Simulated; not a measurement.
# AlN: energies, forces and stress near the listed structure

Aim: see how energy, forces, stress and gap of AlN answer to moves of single atoms, further strains and shifts, distortions that keep the symmetry. Nothing is relaxed unless a step says so.

Computed with an electronic-structure code (DFT PBEsol, scalar-relativistic, plane waves, PAW, unless a step's input says otherwise).

## (1) The structure to begin with

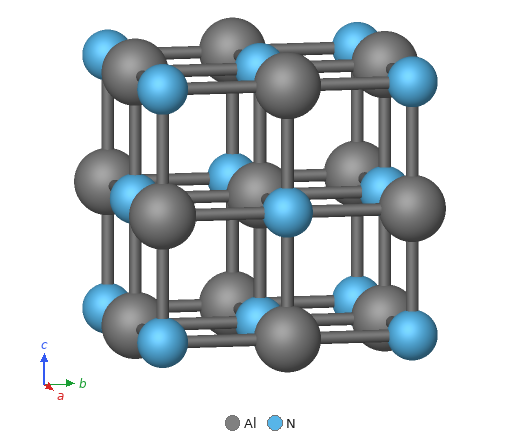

Start, viewed slightly off an axis; aluminium grey, nitrogen blue. Atoms on the faces are drawn again on the opposite ones. The cell drawn here is the conventional one.

As a file:

```
CELL_PARAMETERS angstrom
0.00000 2.03452 2.03452
2.03452 0.00000 2.03452
2.03452 2.03452 0.00000
ATOMIC_POSITIONS crystal
Al 0.50000 0.50000 0.50000
N 0.00000 0.00000 0.00000
```

The structure comes from the Materials Project (structure only).

## (2) A change within the space group

The change: strain xx, yy, zz, yz, xz, xy = +3.2, +3.2, +3.2, +0.0, +0.0, +0.0 %.

Contents of input.yaml:

```yaml
crystal:
  lattice:
    - [0.0, 2.0995615405, 2.0995615405]
    - [2.0995615405, 0.0, 2.0995615405]
    - [2.0995615405, 2.0995615405, 0.0]
  atoms:
    - { symbol: Al, position: [0.5, 0.5, 0.5] }
    - { symbol: "N", position: [0.0, 0.0, 0.0] }
basis:
  ecutwfc: 420
kpoints:
  mp_grid: { grid: [10, 10, 10] }
hamiltonian:
  xc: pbesol
scf:
  occupations: { method: gaussian, width: 0.02 }
output:
  forces: true
  stress: true
  eigenvalues: true
  populations: true
```

On the command line:

```
> dft run input.yaml --threads 1 --pin off --max-ram 1331MiB --backend cpu --events-out ev --progress --plain --runs-dir out
```

Standard output:

```text
Warning: RAYON_NUM_THREADS=1 ignored (pool sized by the plan → 1); use --threads N
Engine: dft, x86_64-unknown-linux-gnu
Pseudopotentials: kind: paw
Pseudopotential: Al, paw, valence charge 3, recommended cutoff 420 eV (normal), Al.paw
Pseudopotential: N, paw, valence charge 5, recommended cutoff 420 eV (normal), N.paw
Functional definition: PBEsol
  exchange = pbesol_x
  correlation = pbesol_c
Crystal: 2 atoms, lattice volume = 18.510 Å³
Basis set: ecut = 420 eV, 339 PW (Γ), exchange–correlation on 40×40×40 points (8 copies of the dense FFT grid, shifted against one another)
Bands: 8, of which v1, the nominal top of the filled ones, is band 4 counted from 1 (3 counted from 0)
Symmetry: 48 space group operations
Space group: Fm-3m (ITA 225), of the structure as read, at distance tolerance 2.6e-5 Å
k-points: 47 of 1000
Non-local potential: Al, projectors of the file, l = 0: 2, l = 1: 2, l = 2: 1
Non-local potential: N, projectors of the file, l = 0: 2, l = 1: 2, l = 2: 1
PAW form: soft (Blöchl's): semilocal exchange-correlation on the pseudo side does not see the compensation charge
PAW frozen core: Al, regenerated for the run's functional, and the local potential with it (the file was generated under x = pbe(κ = 0.804, μ = 0.2195149727645171), c = pbe(β = 0.06672455060314922))
PAW frozen core: N, regenerated for the run's functional, and the local potential with it (the file was generated under x = pbe(κ = 0.804, μ = 0.2195149727645171), c = pbe(β = 0.06672455060314922))
PAW one-centre angular grid: Al, 110 points (default); XC on 64 Gauss nodes
PAW one-centre angular grid: N, 110 points (default); XC on 64 Gauss nodes
Initial density: superposition of atomic densities (neutral atoms: chi_scale 0, normalization atom), corrected by the library's trained network
Initial wavefunctions: pseudopotential atomic-orbital guess
Functional: x = pbesol(κ = 0.804, μ = 0.12345679012345678), c = pbesol(β = 0.046)
SCF iter   1: F=—  HF=-905.601063 eV  |F-HF|=—  |Δ(HF+E_count)|=         —  Δρ=1.03e-2  dr2=1.96e-2  ethr=1.77e-3  ⟨swp⟩=4.6  Hψ=2599  notcnv=0
preconditioner: auto → none  [insulator: Δε(μ)=3.397 eV  Ē_g=15.347 eV  σ=0.020 eV  W_gap=1.00  n_scr=0 (ndim 8)  ℏωp=24.4 eV  f_vac=0.000  D(μ)=0.00/eV (n_scr^D=0)  ε∞_Penn≈3.5]
SCF iter   2: F=—  HF=-905.595728 eV  |F-HF|=—  |Δ(HF+E_count)|=   5.33e-3  Δρ=3.29e-3  dr2=2.20e-3  ethr=2.46e-4  ⟨swp⟩=2.0  Hψ=887  notcnv=0
SCF iter   3: F=—  HF=-905.595125 eV  |F-HF|=—  |Δ(HF+E_count)|=   6.03e-4  Δρ=4.47e-4  dr2=1.63e-5  ethr=2.75e-5  ⟨swp⟩=2.6  Hψ=690  notcnv=0
SCF iter   4: F=—  HF=-905.595103 eV  |F-HF|=—  |Δ(HF+E_count)|=   2.23e-5  Δρ=3.48e-5  dr2=1.51e-7  ethr=2.04e-7  ⟨swp⟩=1.3  Hψ=391  notcnv=0
iter 5 did not close the SCF: its close was put off for the readings that it lacked (scf_convergence_deferred on its scf_iter line)
SCF iter   5: F=-905.595103 eV  HF=-905.595103 eV  |F-HF|=1.30e-10  |Δ(HF+E_count)|=   4.23e-8  Δρ=3.40e-6  dr2=9.59e-10  ethr=1.89e-9  ⟨swp⟩=2.4  Hψ=546  notcnv=0
SCF iter   6: F=-905.595103 eV  HF=-905.595103 eV  |F-HF|=7.28e-12  |Δ(HF+E_count)|=  6.93e-11  Δρ=2.82e-7  dr2=1.23e-11  ethr=1.20e-11  ⟨swp⟩=1.2  Hψ=1078  notcnv=0
SCF 1 converged in 6 iterations: F = -905.595103 eV  dr2 = 1.23e-11
SCF converged after 6 iterations
Free energy (F): -905.595103 eV
Harris-Foulkes:  -905.595103 eV  (|F-HF|=7.28e-12)
Internal energy: -905.595103 eV  (E = F + TS)
E sigma→0 (E₀):  -905.595103 eV
Fermi energy:    11.366346 eV
--- Per-component energies (eV) ---
  E_band       = 28.956145
  E_kinetic    = 156.929834
  E_local      = -179.331650  (includes V_loc(G=0)·N_el)
  E_nonlocal   = 53.646158
  E_hartree    = 63.698349
  E_xc         = -100.557266
  E_vxc        = -107.444452  (∫ρ·V_xc dr)
  E_paw        = -576.692940  (= ΣΔE_a)
  E_vpaw       = -22.240581  (= ΣTr[D̂ρ^β])
  E_aug_tail   = 0.000091  (compensation charges beyond the density's cutoff)
  E_ewald      = -323.334917
  E_core_change = 0.047238  (= ΣΔE_core)
  E_smearing   = -0.000000  (= −TS)
  E_closure    = 0.000000  (closes the sum)
  Σ components = -905.595103   (vs F -905.595103, Δ=0.00e0)
--- Forces (eV/Å), atoms counted from 1 ---
  atom   1  Al     0.00000000     0.00000000     0.00000000
  atom   2  N     -0.00000000     0.00000000    -0.00000000
  max |Σ_I F_I| component: 3.45e-31 eV/Å
--- Stress (GPa, compression-positive) ---
      -23.513384      -0.000000      -0.000000
       -0.000000     -23.513384      -0.000000
       -0.000000       0.000000     -23.513384
  P = ⅓ Tr σ = -23.5134 GPa (-235.134 kbar)
--- Band table (eV; the first three rows and the last of 47) ---
  k-point 0: bands = ["-6.9511", "9.6015", "9.6015", "9.6015", "13.7183", "21.2231", "21.2231", "21.2231"]
  k-point 1: bands = ["-6.7666", "8.5705", "9.5004", "9.5004", "14.4275", "20.3216", "21.4627", "21.4627"]
  k-point 2: bands = ["-6.2319", "6.5495", "9.2539", "9.2539", "15.2886", "19.5943", "21.3983", "21.3983"]
  k-point 46: bands = ["-3.1356", "3.9047", "5.0682", "6.0258", "16.0498", "18.3754", "20.5982", "21.0237"]
--- Löwdin populations: 2 sites ---
  site symbol       q [e]
     0     Al      1.9787
     1      N      5.9479
  spilling = 0.009175 (of n_electrons = 8.000000)
```

It took 2.1 s on 1 thread of an x86-64 CPU, shared host; peak memory 0.28 GiB.

Site by site:

```csv
atom,Löwdin electrons
Al1,1.98
N2,5.95
```

## (3) A distortion that keeps the symmetry

The change: strain xx, yy, zz, yz, xz, xy = -1.5, -1.5, -1.5, +0.0, +0.0, +0.0 %.

Contents of input.yaml:

```yaml
crystal:
  lattice:
    - [0.0, 2.0044274788, 2.0044274788]
    - [2.0044274788, 0.0, 2.0044274788]
    - [2.0044274788, 2.0044274788, 0.0]
  atoms:
    - { symbol: Al, position: [0.5, 0.5, 0.5] }
    - { symbol: "N", position: [0.0, 0.0, 0.0] }
basis:
  ecutwfc: 420
kpoints:
  mp_grid: { grid: [10, 10, 10] }
hamiltonian:
  xc: pbesol
scf:
  occupations: { method: gaussian, width: 0.02 }
output:
  forces: true
  stress: true
  eigenvalues: true
  write_density: true
  write_potential: true
  elf: true
  volumetric_format: npy
```

On the command line:

```
> dft run input.yaml --threads 1 --pin off --max-ram 1331MiB --backend cpu --events-out ev --progress --plain --runs-dir out
```

Standard output:

```text
Warning: RAYON_NUM_THREADS=1 ignored (pool sized by the plan → 1); use --threads N
[... 7 set-up lines as earlier in the session ...]
Crystal: 2 atoms, lattice volume = 16.106 Å³
Basis set: ecut = 420 eV, 331 PW (Γ), exchange–correlation on 40×40×40 points (8 copies of the dense FFT grid, shifted against one another)
Bands: 8, of which v1, the nominal top of the filled ones, is band 4 counted from 1 (3 counted from 0)
[... 1 set-up line as earlier in the session ...]
Space group: Fm-3m (ITA 225), of the structure as read, at distance tolerance 2.5e-5 Å
k-points: 47 of 1000
[... 10 set-up lines as earlier in the session ...]
SCF iter   1: F=—  HF=-905.749521 eV  |F-HF|=—  |Δ(HF+E_count)|=         —  Δρ=1.16e-2  dr2=2.04e-2  ethr=1.77e-3  ⟨swp⟩=4.7  Hψ=2624  notcnv=0
preconditioner: auto → none  [insulator: Δε(μ)=4.665 eV  Ē_g=17.003 eV  σ=0.020 eV  W_gap=1.00  n_scr=0 (ndim 8)  ℏωp=26.2 eV  f_vac=0.000  D(μ)=0.00/eV (n_scr^D=0)  ε∞_Penn≈3.4]
SCF iter   2: F=—  HF=-905.743441 eV  |F-HF|=—  |Δ(HF+E_count)|=   6.08e-3  Δρ=3.78e-3  dr2=1.48e-3  ethr=2.55e-4  ⟨swp⟩=2.7  Hψ=1034  notcnv=0
SCF iter   3: F=—  HF=-905.742985 eV  |F-HF|=—  |Δ(HF+E_count)|=   4.56e-4  Δρ=8.60e-4  dr2=3.70e-5  ethr=1.85e-5  ⟨swp⟩=2.4  Hψ=701  notcnv=0
SCF iter   4: F=—  HF=-905.742992 eV  |F-HF|=—  |Δ(HF+E_count)|=   6.53e-6  Δρ=2.91e-5  dr2=5.02e-8  ethr=4.62e-7  ⟨swp⟩=1.1  Hψ=384  notcnv=0
iter 5 did not close the SCF: its close was put off for the readings that it lacked (scf_convergence_deferred on its scf_iter line)
SCF iter   5: F=-905.742992 eV  HF=-905.742992 eV  |F-HF|=3.24e-10  |Δ(HF+E_count)|=   2.96e-8  Δρ=4.64e-6  dr2=5.89e-10  ethr=6.27e-10  ⟨swp⟩=2.3  Hψ=549  notcnv=0
SCF iter   6: F=-905.742992 eV  HF=-905.742992 eV  |F-HF|=1.59e-12  |Δ(HF+E_count)|=  3.60e-10  Δρ=4.65e-7  dr2=9.07e-12  ethr=7.36e-12  ⟨swp⟩=4.0  Hψ=1713  notcnv=0
SCF 1 converged in 6 iterations: F = -905.742992 eV  dr2 = 9.07e-12
SCF converged after 6 iterations
Free energy (F): -905.742992 eV
Harris-Foulkes:  -905.742992 eV  (|F-HF|=1.59e-12)
Internal energy: -905.742992 eV  (E = F + TS)
E sigma→0 (E₀):  -905.742992 eV
Fermi energy:    13.918530 eV
--- Per-component energies (eV) ---
  E_band       = 40.265394
  E_kinetic    = 163.779596
  E_local      = -165.753018  (includes V_loc(G=0)·N_el)
  E_nonlocal   = 54.686581
  E_hartree    = 60.416805
  E_xc         = -102.615098
  E_vxc        = -110.067794  (∫ρ·V_xc dr)
  E_paw        = -577.624162  (= ΣΔE_a)
  E_vpaw       = -23.213669  (= ΣTr[D̂ρ^β])
  E_aug_tail   = 0.000093  (compensation charges beyond the density's cutoff)
  E_ewald      = -338.681026
  E_core_change = 0.047238  (= ΣΔE_core)
  E_smearing   = -0.000000  (= −TS)
  E_closure    = 0.000000  (closes the sum)
  Σ components = -905.742992   (vs F -905.742992, Δ=0.00e0)
--- Forces (eV/Å), atoms counted from 1 ---
  atom   1  Al     0.00000000    -0.00000000     0.00000000
  atom   2  N     -0.00000000    -0.00000000    -0.00000000
  max |Σ_I F_I| component: 4.11e-31 eV/Å
--- Stress (GPa, compression-positive) ---
        7.513858       0.000000       0.000000
        0.000000       7.513858       0.000000
       -0.000000       0.000000       7.513858
  P = ⅓ Tr σ = 7.5139 GPa (75.139 kbar)
--- Band table (eV; the first three rows and the last of 47) ---
  k-point 0: bands = ["-6.2573", "11.5145", "11.5145", "11.5145", "17.5358", "23.5779", "23.5779", "23.5779"]
  k-point 1: bands = ["-6.0460", "10.4893", "11.3847", "11.3847", "18.1405", "22.6965", "23.8946", "23.8946"]
  k-point 2: bands = ["-5.4304", "8.3037", "11.0699", "11.0699", "18.6759", "22.3277", "24.1677", "24.1677"]
  k-point 46: bands = ["-1.6752", "5.0175", "6.3185", "7.5985", "19.3366", "20.7546", "23.5771", "24.5979"]
```

Run time: 1.9 s. Hardware: 1 thread of an x86-64 CPU, shared host; peak memory 0.28 GiB.

The maps below are laid out on this run's own conventional cell (a, b, c = 4.009, 4.009, 4.009 Å).

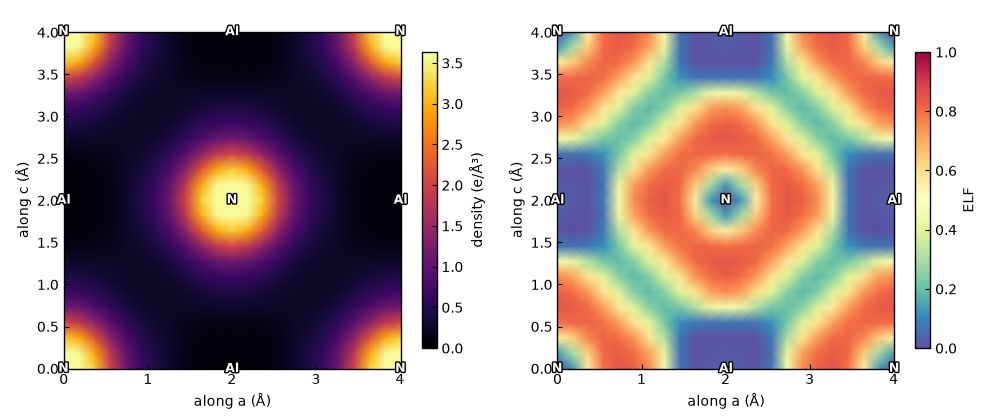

Density (left) and ELF (right) in a lattice plane of the grid's cell (edges 4.01 and 4.01 Å, at 0.000 of the third edge), which holds Al and N. Only atoms in the plane are labelled. Both are smooth fields of the valence electrons: close to the nuclei they are not physical.

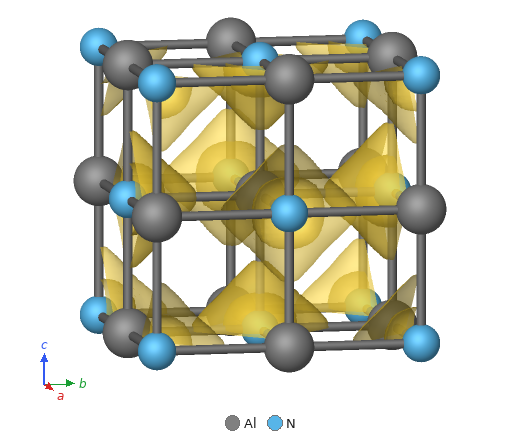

Surface of ELF = 0.79, drawn in one cell.

Maxima of ELF outside the ion cores: 0.85 in the shell around N, 0.7 Å from N.

## (4) Changed: lower_state_search full

Edit input.yaml of step 3 so:

```diff
@@ -16,9 +16,6 @@
   occupations: { method: gaussian, width: 0.02 }
+  lower_state_search: full
 output:
   forces: true
+  eigenvalues: true
   stress: true
-  eigenvalues: true
-  write_density: true
-  write_potential: true
-  elf: true
-  volumetric_format: npy
```

On the command line:

```
> dft run input.yaml --threads 1 --pin off --max-ram 1331MiB --backend cpu --events-out ev --progress --plain --runs-dir out
```

Standard output:

```text
Warning: RAYON_NUM_THREADS=1 ignored (pool sized by the plan → 1); use --threads N
the run goes by scf.lower_state_search full: where its kind and settings allow, a search for a lower-energy state can add stability tests and further SCF calculations, which can take many times as long as the SCF (see the manual's entry of the key); standard usually adds fewer, off none
[... 7 set-up lines as earlier in the session ...]
Crystal: 2 atoms, lattice volume = 16.106 Å³
Basis set: ecut = 420 eV, 331 PW (Γ), exchange–correlation on 40×40×40 points (8 copies of the dense FFT grid, shifted against one another)
Bands: 8, of which v1, the nominal top of the filled ones, is band 4 counted from 1 (3 counted from 0)
[... 2 set-up lines as earlier in the session ...]
k-points: 47 of 1000
[... 10 set-up lines as earlier in the session ...]
SCF iter   1: F=—  HF=-905.749521 eV  |F-HF|=—  |Δ(HF+E_count)|=         —  Δρ=1.16e-2  dr2=2.04e-2  ethr=1.77e-3  ⟨swp⟩=4.7  Hψ=2624  notcnv=0
preconditioner: auto → none  [insulator: Δε(μ)=4.665 eV  Ē_g=17.003 eV  σ=0.020 eV  W_gap=1.00  n_scr=0 (ndim 8)  ℏωp=26.2 eV  f_vac=0.000  D(μ)=0.00/eV (n_scr^D=0)  ε∞_Penn≈3.4]
SCF iter   2: F=—  HF=-905.743441 eV  |F-HF|=—  |Δ(HF+E_count)|=   6.08e-3  Δρ=3.78e-3  dr2=1.48e-3  ethr=2.55e-4  ⟨swp⟩=2.7  Hψ=1034  notcnv=0
SCF iter   3: F=—  HF=-905.742985 eV  |F-HF|=—  |Δ(HF+E_count)|=   4.56e-4  Δρ=8.60e-4  dr2=3.70e-5  ethr=1.85e-5  ⟨swp⟩=2.4  Hψ=701  notcnv=0
SCF iter   4: F=—  HF=-905.742992 eV  |F-HF|=—  |Δ(HF+E_count)|=   6.53e-6  Δρ=2.91e-5  dr2=5.02e-8  ethr=4.62e-7  ⟨swp⟩=1.1  Hψ=384  notcnv=0
iter 5 did not close the SCF: its close was put off for the readings that it lacked (scf_convergence_deferred on its scf_iter line)
SCF iter   5: F=-905.742992 eV  HF=-905.742992 eV  |F-HF|=3.24e-10  |Δ(HF+E_count)|=   2.96e-8  Δρ=4.64e-6  dr2=5.89e-10  ethr=6.27e-10  ⟨swp⟩=2.3  Hψ=549  notcnv=0
SCF iter   6: F=-905.742992 eV  HF=-905.742992 eV  |F-HF|=1.71e-12  |Δ(HF+E_count)|=  3.60e-10  Δρ=4.68e-7  dr2=9.21e-12  ethr=7.36e-12  ⟨swp⟩=1.3  Hψ=1292  notcnv=0
SCF 1 converged in 6 iterations: F = -905.742992 eV  dr2 = 9.21e-12
Symmetry: 1 space group operations
k-points: 504 of 1000 (time reversal used)
Initial density: read from a saved state, or passed on in memory by an earlier SCF of this step, an earlier step, the calling program or the single point that the run made first
iter 1 solved again at ethr=7.19e-9 eV; its pass at ethr=3.10e-3 eV (dr2=5.76e-7 eV) is discarded
SCF iter   1: F=—  HF=-905.742992 eV  |F-HF|=—  |Δ(HF+E_count)|=         —  Δρ=4.39e-7  dr2=7.76e-12  ethr=7.19e-9  ⟨swp⟩=3.3  Hψ=41723  notcnv=0
eigensolver tolerance schedule: the retry pair's looser diagonalisation over-reported the residual by 74119.99 of it (diagonalisation noise at 0.21 of the residual, at the tolerance the schedule requests for it); recorded, not acted on — ethr = c·dr2/N_el stays at c = 1.0e-1
preconditioner: auto → none  [insulator: Δε(μ)=4.808 eV  Ē_g=17.060 eV  σ=0.020 eV  W_gap=1.00  n_scr=0 (ndim 8)  ℏωp=26.2 eV  f_vac=0.000  D(μ)=0.00/eV (n_scr^D=0)  ε∞_Penn≈3.4]
SCF iter   2: F=-905.742992 eV  HF=-905.742992 eV  |F-HF|=7.96e-13  |Δ(HF+E_count)|=  7.75e-11  Δρ=2.42e-7  dr2=2.70e-12  ethr=1.00e-12  ⟨swp⟩=2.5  Hψ=8533  notcnv=0
SCF 2 converged in 2 iterations: F = -905.742992 eV  dr2 = 2.70e-12
an SCF from the run's close, with 47 of the crystal's symmetry operations given up (504 k-points in place of 47), reached no lower state that the run goes on to. This is no proof of a minimum
SCF converged after 6 iterations
Free energy (F): -905.742992 eV
Harris-Foulkes:  -905.742992 eV  (|F-HF|=1.71e-12)
Internal energy: -905.742992 eV  (E = F + TS)
E sigma→0 (E₀):  -905.742992 eV
Fermi energy:    13.918530 eV
--- Per-component energies (eV) ---
  E_band       = 40.265394
  E_kinetic    = 163.779596
  E_local      = -165.753019  (includes V_loc(G=0)·N_el)
  E_nonlocal   = 54.686581
  E_hartree    = 60.416805
  E_xc         = -102.615098
  E_vxc        = -110.067794  (∫ρ·V_xc dr)
  E_paw        = -577.624162  (= ΣΔE_a)
  E_vpaw       = -23.213669  (= ΣTr[D̂ρ^β])
  E_aug_tail   = 0.000093  (compensation charges beyond the density's cutoff)
  E_ewald      = -338.681026
  E_core_change = 0.047238  (= ΣΔE_core)
  E_smearing   = -0.000000  (= −TS)
  E_closure    = 0.000000  (closes the sum)
  Σ components = -905.742992   (vs F -905.742992, Δ=0.00e0)
--- Forces (eV/Å), atoms counted from 1 ---
  atom   1  Al     0.00000000    -0.00000000    -0.00000000
  atom   2  N     -0.00000000    -0.00000000    -0.00000000
  max |Σ_I F_I| component: 5.09e-31 eV/Å
--- Stress (GPa, compression-positive) ---
        7.513861       0.000000      -0.000000
        0.000000       7.513861      -0.000000
       -0.000000      -0.000000       7.513861
  P = ⅓ Tr σ = 7.5139 GPa (75.139 kbar)
--- Band table (eV; the first three rows and the last of 47) ---
  k-point 0: bands = ["-6.2573", "11.5145", "11.5145", "11.5145", "17.5358", "23.5779", "23.5779", "23.5779"]
  k-point 1: bands = ["-6.0460", "10.4893", "11.3847", "11.3847", "18.1405", "22.6965", "23.8946", "23.8946"]
  k-point 2: bands = ["-5.4304", "8.3037", "11.0699", "11.0699", "18.6759", "22.3277", "24.1677", "24.1677"]
  k-point 46: bands = ["-1.6752", "5.0175", "6.3185", "7.5985", "19.3366", "20.7546", "23.5771", "24.5979"]
```

Wall time 34 s (1 thread of an x86-64 CPU, shared host); peak memory 0.42 GiB.

```csv
run,ending,energy change,pressure (GPa),gap (eV),force (eV/Å),cycles,time
step 3,converged,0,7.5,4.81,0.00,6,1.9 s
variant,converged,0.0 meV/atom,7.5,4.81,0.00,6,34 s
```

The changed input (search for lower states) leaves the energy the same to the digits printed.

(Part 1 of 2 ends here.)
